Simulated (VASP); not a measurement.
# Interstitial C in a supercell of ZrN, part 5 of 6

How easily does interstitial C form in ZrN? The host is relaxed first, then a supercell is run with and without the defect. The start is a cell from a database of measured crystal structures.

VASP 6.6.1, plane waves and PAW; the level of theory is named at each step.

So far. Step 6 (Reference Zr): The run ended after 5 ionic steps, 0.001 eV below its first step, once forces and stress met EDIFFG = -0.02. Step 6 (Reference Zr): Energy at zero smearing: -17.04295 eV.

The database entry behind the starting cell differs from later determinations by our own check (an axis about 0.5 % long against later determinations), so it need not match the best structure at ambient conditions.

## Step 7: The defect cell

This step: PBE; plane waves and PAW (Zr_sv, N, C) (VASP 6.6.1).

System of this step: Zr12CN12. The cell holds 25 atoms: 12 Zr, 12 N and 1 C. Its edges and angles: a = 6.502 Å, b = 6.502 Å, c = 9.753 Å, α = 60.0°, β = 60.0°, γ = 60.0°. It derives from ZrN. Nearest the centre at fractional (0.125, 0.125, 0.083): C25 at 0.00 Å, N13 at 1.99 Å, Zr3 at 1.99 Å, N16 at 1.99 Å, N19 at 1.99 Å, Zr7 at 1.99 Å, Zr4 at 1.99 Å, N14 at 1.99 Å.

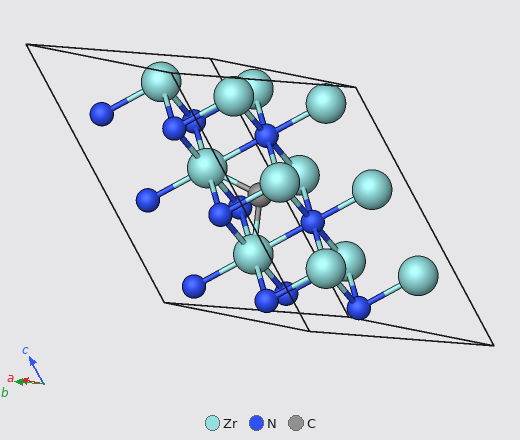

The cell of this step (zirconium light teal, nitrogen blue, carbon grey).

The host is treated as a metal, since its gap is under 0.3 eV or closed. The run keeps 2 symmetry operations, which cuts the number of k-points but bars distortions that break them. The atoms relax at the host's fixed cell.

INCAR reads:

```
SYSTEM = Zr12CN12
PREC = Normal
ENCUT = 400
EDIFF = 1E-05
NELM = 120
ISMEAR = 1
SIGMA = 0.2
LREAL = Auto
ALGO = Fast
GGA = PE
LORBIT = 11
LWAVE = .FALSE.
LCHARG = .TRUE.
KPAR = 4
IBRION = 2
NSW = 50
ISIF = 2
EDIFFG = -0.03
POTIM = 0.4
MAXMIX = 40
ISYM = 2
```

POSCAR reads:

```
Zr12CN12
1.0
    0.0000000000      4.5973872542      4.5973872542
    4.5973872542      0.0000000000      4.5973872542
    6.8960808813      6.8960808813      0.0000000000
Zr N C
12 12 1
Direct
    0.2500000000      0.2500000000      0.1666666700
    0.2500000000      0.2500000000      0.5000000000
    0.2500000000      0.2500000000      0.8333333300
    0.2500000000      0.7500000000      0.1666666700
    0.2500000000      0.7500000000      0.5000000000
    0.2500000000      0.7500000000      0.8333333300
    0.7500000000      0.2500000000      0.1666666700
    0.7500000000      0.2500000000      0.5000000000
    0.7500000000      0.2500000000      0.8333333300
    0.7500000000      0.7500000000      0.1666666700
    0.7500000000      0.7500000000      0.5000000000
    0.7500000000      0.7500000000      0.8333333300
    0.0000000000      0.0000000000      0.0000000000
    0.0000000000      0.0000000000      0.3333333300
    0.0000000000      0.0000000000      0.6666666700
    0.0000000000      0.5000000000      0.0000000000
    0.0000000000      0.5000000000      0.3333333300
    0.0000000000      0.5000000000      0.6666666700
    0.5000000000      0.0000000000      0.0000000000
    0.5000000000      0.0000000000      0.3333333300
    0.5000000000      0.0000000000      0.6666666700
    0.5000000000      0.5000000000      0.0000000000
    0.5000000000      0.5000000000      0.3333333300
    0.5000000000      0.5000000000      0.6666666700
    0.1250000000      0.1250000000      0.0833333300
```

KPOINTS reads:

```
Automatic mesh
0
Gamma
4 4 3
0 0 0
```

The projector-augmented-wave data sets are Zr_sv, N and C (PBE family, release 64).

The run is started by

```console
$ mpirun -np 4 vasp_std
```

The program printed:

```text
[banner, memory and clock lines left out]
running    4 mpi-ranks, on    1 nodes
 distrk:  each k-point on    1 cores,    4 groups
 distr:  one band on    1 cores,    1 groups

 POSCAR found type information on POSCAR ZrN C
 POSCAR found :  3 types and      25 ions
 LDA part: xc-table for (Slater+PW92), standard interpolation
 [... a notice as in an earlier step ...]

 POSCAR, INCAR and KPOINTS ok, starting setup
 FFT: planning ... GRIDC
 FFT: planning ... GRID_SOFT
 FFT: planning ... GRID
 WAVECAR not read
 entering main loop
       N       E                     dE             d eps       ncg     rms          rms(c)
DAV:   1     0.188240862129E+04    0.18824E+04   -0.97460E+04  4216   0.142E+03
DAV:   2    -0.869202040481E+02   -0.19693E+04   -0.19025E+04  4876   0.455E+02
DAV:   3    -0.277838260970E+03   -0.19092E+03   -0.18843E+03  6032   0.121E+02
DAV:   4    -0.291621019607E+03   -0.13783E+02   -0.13752E+02  6384   0.278E+01
DAV:   5    -0.292357960220E+03   -0.73694E+00   -0.73664E+00  5864   0.557E+00    0.830E+01
RMM:   6    -0.246727401637E+03    0.45631E+02   -0.24095E+02  4446   0.314E+01    0.368E+01
RMM:   7    -0.248565738178E+03   -0.18383E+01   -0.51491E+01  5510   0.149E+01    0.234E+01
RMM:   8    -0.245081628397E+03    0.34841E+01   -0.12859E+01  5715   0.684E+00    0.957E+00
RMM:   9    -0.245310332633E+03   -0.22870E+00   -0.46552E+00  5701   0.420E+00    0.301E+00
RMM:  10    -0.245263666173E+03    0.46666E-01   -0.15665E+00  5997   0.251E+00    0.126E+00
RMM:  11    -0.245344991350E+03   -0.81325E-01   -0.82173E-01  6796   0.151E+00    0.125E+00
RMM:  12    -0.245339590762E+03    0.54006E-02   -0.29929E-01  6015   0.118E+00    0.431E-01
RMM:  13    -0.245348427961E+03   -0.88372E-02   -0.10974E-01  7204   0.659E-01    0.236E-01
RMM:  14    -0.245352250930E+03   -0.38230E-02   -0.41978E-02  7438   0.364E-01    0.103E-01
RMM:  15    -0.245353886280E+03   -0.16354E-02   -0.18762E-02  7410   0.226E-01    0.990E-02
RMM:  16    -0.245354510036E+03   -0.62376E-03   -0.79005E-03  7487   0.162E-01    0.355E-02
WARNING in EDDRMM: call to ZHEGV failed, returncode =   6  3     42
RMM:  17    -0.245354953933E+03   -0.44390E-03   -0.45368E-03  7173   0.101E-01    0.154E-02
WARNING in EDDRMM: call to ZHEGV failed, returncode =   8  4     43
WARNING in EDDRMM: call to ZHEGV failed, returncode =   8  4     13
WARNING in EDDRMM: call to ZHEGV failed, returncode =   8  4     23
RMM:  18    -0.245355118086E+03   -0.16415E-03   -0.16910E-03  6606   0.681E-02    0.119E-02
RMM:  19    -0.245355191502E+03   -0.73416E-04   -0.80167E-04  6439   0.446E-02    0.128E-02
RMM:  20    -0.245355224606E+03   -0.33104E-04   -0.35012E-04  5634   0.310E-02    0.842E-03
RMM:  21    -0.245355242894E+03   -0.18288E-04   -0.19329E-04  4961   0.217E-02    0.468E-03
RMM:  22    -0.245355249556E+03   -0.66624E-05   -0.92841E-05  4195   0.163E-02
   1 F= -.24535525E+03 E0= -.24535666E+03  d E =-.245355E+03
 curvature:   0.00 expect dE= 0.000E+00 dE for cont linesearch  0.000E+00
 trial: gam= 0.00000 g(F)=  0.306E+01 g(S)=  0.000E+00 ort = 0.000E+00 (trialstep = 0.100E+01)
 search vector abs. value=  0.306E+01
 bond charge predicted
       N       E                     dE             d eps       ncg     rms          rms(c)
DAV:   1    -0.245912709704E+03   -0.55747E+00   -0.49790E+02  4216   0.738E+01    0.861E+00
RMM:   2    -0.251356061176E+03   -0.54434E+01   -0.31817E+01  4724   0.190E+01    0.281E+01
RMM:   3    -0.247315590822E+03    0.40405E+01   -0.15293E+01  4385   0.170E+01    0.178E+01
RMM:   4    -0.252306026608E+03   -0.49904E+01   -0.16220E+01  4613   0.182E+01    0.355E+01
RMM:   5    -0.246949286432E+03    0.53567E+01   -0.81960E+00  4316   0.121E+01    0.445E+00
RMM:   6    -0.247119536508E+03   -0.17025E+00   -0.24214E+00  6079   0.523E+00    0.372E+00
RMM:   7    -0.247143414603E+03   -0.23878E-01   -0.32795E-01  6092   0.154E+00    0.377E+00
RMM:   8    -0.247204673355E+03   -0.61259E-01   -0.39562E-01  5288   0.253E+00    0.463E+00
RMM:   9    -0.247115145978E+03    0.89527E-01   -0.17790E-01  5266   0.159E+00    0.143E+00
RMM:  10    -0.247120805266E+03   -0.56593E-02   -0.11538E-01  6140   0.950E-01    0.110E+00
RMM:  11    -0.247122819258E+03   -0.20140E-02   -0.27430E-02  7233   0.318E-01    0.914E-01
RMM:  12    -0.247123749986E+03   -0.93073E-03   -0.11536E-02  6194   0.333E-01    0.518E-01
RMM:  13    -0.247123537094E+03    0.21289E-03   -0.56859E-03  6296   0.193E-01    0.330E-01
RMM:  14    -0.247123360827E+03    0.17627E-03   -0.30537E-03  6863   0.123E-01    0.869E-02
RMM:  15    -0.247123466172E+03   -0.10535E-03   -0.11645E-03  7299   0.646E-02    0.944E-02
RMM:  16    -0.247123467914E+03   -0.17424E-05   -0.70742E-04  7137   0.631E-02    0.453E-02
RMM:  17    -0.247123510130E+03   -0.42215E-04   -0.49727E-04  6990   0.498E-02    0.853E-02
RMM:  18    -0.247123521746E+03   -0.11616E-04   -0.16548E-04  5730   0.246E-02    0.825E-02
RMM:  19    -0.247123527566E+03   -0.58194E-05   -0.66906E-05  4387   0.167E-02
   2 F= -.24712353E+03 E0= -.24712312E+03  d E =-.176828E+01
[...]
WARNING in EDDRMM: call to ZHEGV failed, returncode =   6  3     63
[... from here on, the cycles between the ionic steps are left out ...]
   3 F= -.24719125E+03 E0= -.24719013E+03  d E =-.183600E+01
[...]
WARNING in EDDRMM: call to ZHEGV failed, returncode =   8  4     87
[...]
WARNING in EDDRMM: call to ZHEGV failed, returncode =   8  4     22
WARNING in EDDRMM: call to ZHEGV failed, returncode =   8  4     32
   4 F= -.24746184E+03 E0= -.24746000E+03  d E =-.270584E+00
[...]
WARNING in EDDRMM: call to ZHEGV failed, returncode =   8  4     45
   5 F= -.24746566E+03 E0= -.24746373E+03  d E =-.274411E+00
[...]
WARNING in EDDRMM: call to ZHEGV failed, returncode =   8  4     63
[...]
WARNING in EDDRMM: call to ZHEGV failed, returncode =   8  4     35
[...]
WARNING in EDDRMM: call to ZHEGV failed, returncode =   8  4     44
   6 F= -.24750059E+03 E0= -.24749863E+03  d E =-.349214E-01
[...]
WARNING in EDDRMM: call to ZHEGV failed, returncode =   8  4     58
   7 F= -.24750072E+03 E0= -.24749876E+03  d E =-.350509E-01
[...]
WARNING in EDDRMM: call to ZHEGV failed, returncode =   8  4     53
   8 F= -.24750765E+03 E0= -.24750609E+03  d E =-.693867E-02
[...]
WARNING in EDDRMM: call to ZHEGV failed, returncode =   8  4     48
   9 F= -.24751014E+03 E0= -.24750897E+03  d E =-.942352E-02
[...]
WARNING in EDDRMM: call to ZHEGV failed, returncode =   6  3     63
[...]
WARNING in EDDRMM: call to ZHEGV failed, returncode =   6  3     52
  10 F= -.24751277E+03 E0= -.24751181E+03  d E =-.262684E-02
  11 F= -.24751288E+03 E0= -.24751197E+03  d E =-.273783E-02
 curvature:  -1.15 expect dE=-0.179E-02 dE for cont linesearch -0.600E-06
 trial: gam= 0.45312 g(F)=  0.155E-02 g(S)=  0.000E+00 ort = 0.495E-04 (trialstep = 0.137E+01)
 search vector abs. value=  0.256E-02
 bond charge predicted
       N       E                     dE             d eps       ncg     rms          rms(c)
DAV:   1    -0.247513457844E+03   -0.58454E-03   -0.63143E-01  4384   0.284E+00    0.189E-01
RMM:   2    -0.247514038519E+03   -0.58067E-03   -0.10039E-02  4655   0.372E-01    0.105E-01
RMM:   3    -0.247514209788E+03   -0.17127E-03   -0.27881E-03  5917   0.126E-01    0.894E-02
RMM:   4    -0.247514177001E+03    0.32786E-04   -0.89661E-04  6070   0.650E-02    0.569E-02
RMM:   5    -0.247514187007E+03   -0.10006E-04   -0.26608E-04  5801   0.325E-02    0.456E-02
RMM:   6    -0.247514181581E+03    0.54262E-05   -0.13804E-04  5122   0.218E-02    0.272E-02
WARNING in EDDRMM: call to ZHEGV failed, returncode =   6  3     43
RMM:   7    -0.247514184596E+03   -0.30149E-05   -0.42227E-05  3794   0.133E-02
  12 F= -.24751418E+03 E0= -.24751340E+03  d E =-.130753E-02
 trial-energy change:   -0.001308  1 .order   -0.001258   -0.002147   -0.000369
 step:   1.6035(harm=  1.6501)  dis= 0.00656  next Energy=  -247.514217 (dE=-0.134E-02)
 reached required accuracy - stopping structural energy minimisation
```

The job ended after 27 min (4 MPI ranks of Intel Xeon Platinum 8488C (Sapphire Rapids), shared host; peak memory 1.8 GiB; 1.8 h of CPU time).

From OUTCAR (step 7):

```text
   k-points           NKPTS =     17   k-points in BZ     NKDIM =     17   number of bands    NBANDS=    124

   NELECT =     208.0000    total number of electrons

 E-fermi :  11.9182

 k-point     1 :       0.0000    0.0000    0.0000
  band No.  band energies     occupation
    ...
    101      10.3141      2.00000
    102      10.3370      2.00000
    103      10.4750      2.00000
    104      10.8695      2.00000
    105      11.9329      0.87621
    106      12.5770     -0.00003
    107      12.7691     -0.00000
    108      12.7697     -0.00000
    109      13.1322     -0.00000
    110      13.3330     -0.00000
    ...

  Total       13.7834290     13.7834290     13.6948812     -0.0837738      0.5632789      0.5632789
  in kB       75.7553555     75.7553555     75.2686861     -0.4604310      3.0958475      3.0958476
  external PRESSURE =      75.5931323 kB  Pullay stress =       0.0000000 kB

 POSITION                                       TOTAL-FORCE (eV/Angst)
 -----------------------------------------------------------------------------------
      2.32319      2.32319      2.32562         0.009684      0.009684      0.020206
      4.60841      4.60841      2.28599         0.016536      0.016536     -0.013411
      6.88984      6.88984      2.30293         0.006129      0.006129     -0.000760
      4.56945      2.32927      4.56711        -0.009702      0.007817     -0.008124
      6.88618      4.60451      4.60383         0.008717     -0.000989     -0.013054
      9.19649      6.88922      4.60099        -0.002274     -0.012842      0.009369
      2.32927      4.56945      4.56711         0.007817     -0.009702     -0.008124
      4.60451      6.88618      4.60383        -0.000989      0.008717     -0.013054
      6.88922      9.19649      4.60099        -0.012842     -0.002274      0.009369
      4.58676      4.58676      6.90487        -0.006356     -0.006356     -0.002181
      6.89112      6.89112      6.88717         0.004608      0.004608      0.011295
      9.19115      9.19115      6.91351        -0.009976     -0.009976      0.011868
     11.34050     11.34050      9.08229         0.004572      0.004572      0.007951
      7.06711      7.06711      9.02233        -0.005074     -0.005074      0.002952
      4.58646      4.58646      0.00898         0.004850      0.004850     -0.006287
      9.30920     11.34390      7.05294        -0.010826      0.003312     -0.000772
      4.60525      6.90495      6.88332         0.009786     -0.014106     -0.003278
      6.88764      4.59574      2.30586         0.002791     -0.001387      0.000352
     11.34390      9.30920      7.05294         0.003312     -0.010826     -0.000772
      6.90495      4.60525      6.88332        -0.014106      0.009786     -0.003278
      4.59574      6.88764      2.30586        -0.001387      0.002791      0.000352
      9.17513      9.17513      4.61897        -0.008894     -0.008894     -0.000112
      4.60752      4.60752      4.59017         0.004550      0.004550      0.011996
      6.89595      6.89595      4.59463        -0.010432     -0.010432      0.003337
      1.17556      1.17556      1.11583         0.009506      0.009506     -0.015838
 -----------------------------------------------------------------------------------
    total drift:                                0.007778      0.007778     -0.008130

  FREE ENERGIE OF THE ION-ELECTRON SYSTEM (eV)
  ---------------------------------------------------
  free  energy   TOTEN  =      -247.5141845957 eV

  energy  without entropy=     -247.5118212315  energy(sigma->0) =     -247.51339681

[... 6 parts as in an earlier step ...]

[... 11 further parts left out ...]
```

The run keeps the 2 symmetry operations of its start, so it cannot find a distortion of lower symmetry.

Relaxation path:

```csv
step,energy less that of the first step (eV),largest force (eV/Å)
1,0.0000,3.9432
2,-1.7683,1.4457
3,-1.8360,1.5298
4,-2.1066,0.4785
5,-2.1104,0.4634
6,-2.1453,0.2257
7,-2.1455,0.2448
8,-2.1524,0.1417
9,-2.1549,0.2143
10,-2.1575,0.1074
11,-2.1576,0.1240
12,-2.1589,0.0270
```

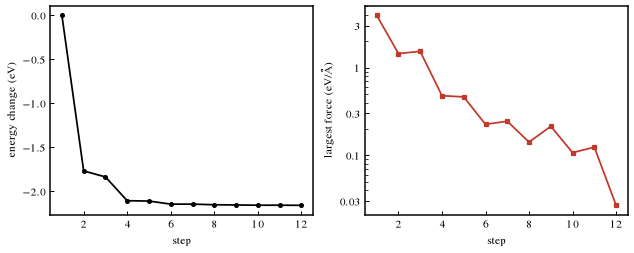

Energy and largest force along the relaxation.

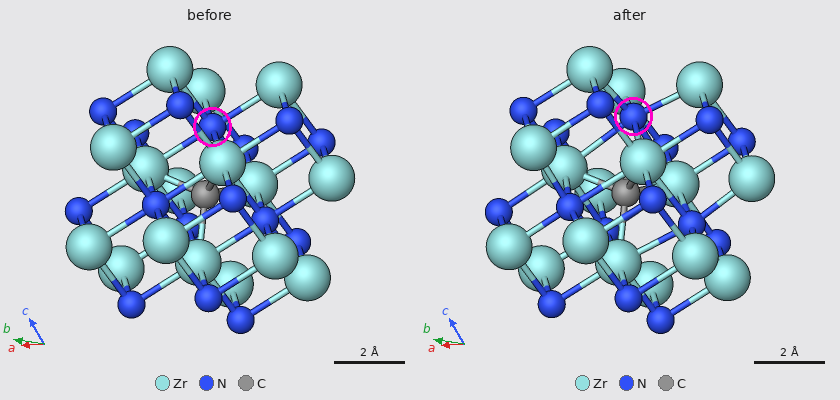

Before and after: the atoms that start within 5 Å of the centre. N14, which moves most, is ringed if it is among them.

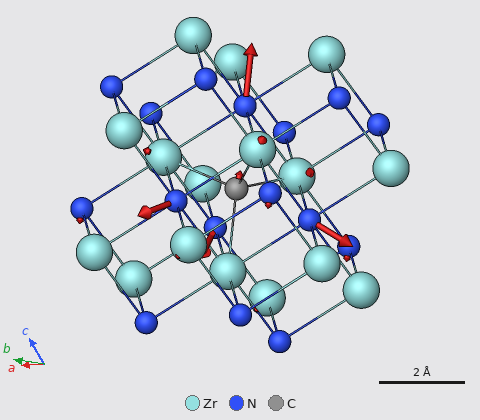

Displacements in the relaxation near the centre, exaggerated; the longest in the cell stands for 0.30 Å.

The atoms that moved most (Å):

```csv
atom,dx,dy,dz,length
N14,0.171,0.171,-0.172,0.297
N16,0.114,-0.150,0.157,0.245
N19,-0.150,0.114,0.157,0.245
N13,-0.153,-0.153,-0.112,0.244
Zr7,0.031,-0.028,-0.030,0.051
Zr4,-0.028,0.031,-0.030,0.051
C25,0.026,0.026,-0.034,0.050
Zr1,0.024,0.024,0.027,0.044
```

The relaxed structure:

```cif
data_structure
_symmetry_space_group_name_H-M 'P 1'
_symmetry_Int_Tables_number 1
_cell_length_a 6.5017
_cell_length_b 6.5017
_cell_length_c 9.7525
_cell_angle_alpha 60.000
_cell_angle_beta 60.000
_cell_angle_gamma 60.000
_cell_volume 291.51
loop_
_atom_site_label
_atom_site_type_symbol
_atom_site_fract_x
_atom_site_fract_y
_atom_site_fract_z
_atom_site_occupancy
Zr1 Zr 0.25293 0.25293 0.16827 1
Zr2 Zr 0.24862 0.24862 0.50252 1
Zr3 Zr 0.25046 0.25046 0.83212 1
Zr4 Zr 0.25307 0.74034 0.16905 1
Zr5 Zr 0.25255 0.74885 0.49933 1
Zr6 Zr 0.24946 0.75132 0.83270 1
Zr7 Zr 0.74034 0.25307 0.16905 1
Zr8 Zr 0.74885 0.25255 0.49933 1
Zr9 Zr 0.75132 0.24946 0.83270 1
Zr10 Zr 0.75096 0.75096 0.16449 1
Zr11 Zr 0.74903 0.74903 0.49993 1
Zr12 Zr 0.75190 0.75190 0.83154 1
N13 N 0.98777 0.98777 0.98597 1
N14 N 0.98125 0.98125 0.37064 1
N15 N 0.00098 0.00098 0.66443 1
N16 N 0.98835 0.54577 0.98608 1
N17 N 0.99872 0.49850 0.33547 1
N18 N 0.00152 0.50004 0.66542 1
N19 N 0.54577 0.98835 0.98608 1
N20 N 0.49850 0.99872 0.33547 1
N21 N 0.50004 0.00152 0.66542 1
N22 N 0.50235 0.50235 0.99559 1
N23 N 0.49922 0.49922 0.33533 1
N24 N 0.49970 0.49970 0.66685 1
C25 C 0.12135 0.12135 0.08956 1
```

This step gave:

```yaml
electronic_cycles: 136
electrons: 208
free_energy_toten: -247.5142 eV
energy_at_zero_smearing: -247.5134 eV
fermi_energy: 11.92 eV
```

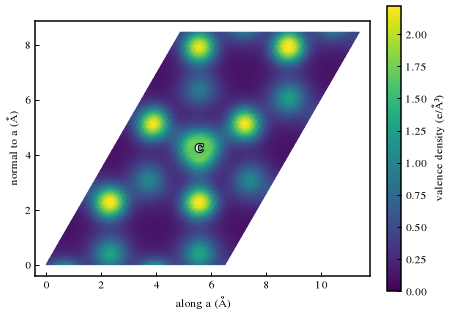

Valence density in the ac plane at fractional y = 0.125, through the centre, with atoms of C within 0.45 Å of it. It is the smooth field of the valence electrons, not physical close to the nuclei.

The run ended after 12 ionic steps, 2.159 eV below its first step, once the forces on the free atoms met EDIFFG = -0.03.

After the relaxation C has moved 0.05 Å from its start, and its nearest atoms are 4 Zr and 4 N at 2.02 to 2.25 Å.

## Step 8: Formation energies

This step: point defect, PBE; plane waves and PAW (VASP 6.6.1).

This step runs nothing: it gathers the runs above.

Numbers from this step:

```yaml
formation_energy_of_the_neutral_defect: 6.031 eV
host_formation_enthalpy: -1.773 eV/atom
```

Formation energy:

```csv
formation energy (eV),largest move (Å)
6.031,0.2971
```

The formation energy is the energy of the relaxed defect cell less that of the perfect cell, with each removed atom booked to its reference and each added atom taken from it.

References, in eV an atom: C -9.099 (crystal Fd-3m), N -8.304 (N2 molecule) and Zr -8.521 (crystal P6_3/mmc). They were run at the supercell's cutoff and functional, without U, and count both elements from their own phases.

(Part 5 of 6 ends here.)

[Lines on the potential files, build, host, timing and source positions are cut from VASP's logs without a mark.]

[Logs are printed without paths, hosts, clocks, repeated set-up lines and the standing remarks that a program may print on its own settings, such as how far it seeks lower states.]

[Hosts, paths, dates, database ids (printed as entryN), source tags and the programs' standing remarks are cut or masked in the printed files.]

[Runs that stopped without an error message from VASP are left out.]

[In band tables of VASP the shares of atoms and orbitals are scaled to a sum of 1 inside the atoms' spheres.]
